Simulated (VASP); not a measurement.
# Electron bands of PbS, by element

Galena (PbS), cubic, space group Fm3̄m (No. 225); a = 5.931 Å. An LDA calculation by VASP (a plane-wave cutoff of 350 eV and 6 × 6 × 6 k-points). The size of the dots shows how much of each state lies on each element, as shares of the weight projected on atoms.

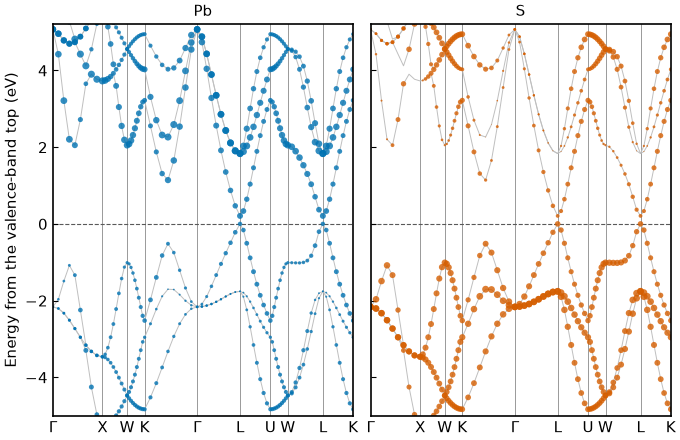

At the valence-band top, at L, 61 % of the weight lies on S and 39 % on Pb. At the conduction-band bottom, at L, 71 % of the weight lies on Pb and 29 % on S. Both band edges lie at L on this path. The smallest gap on the path, 0.21 eV, is a vertical one to within 0.01 eV. The run leaves out spin–orbit coupling, which for Pb splits and shifts bands noticeably.

Cost of the run (VASP, SCF and bands, LDA, PbS, 2 atoms, k-mesh 6×6×6, cutoff 350 eV): 17 s of wall time on 4 MPI ranks of Intel Xeon Platinum 8488C (Sapphire Rapids), shared host.
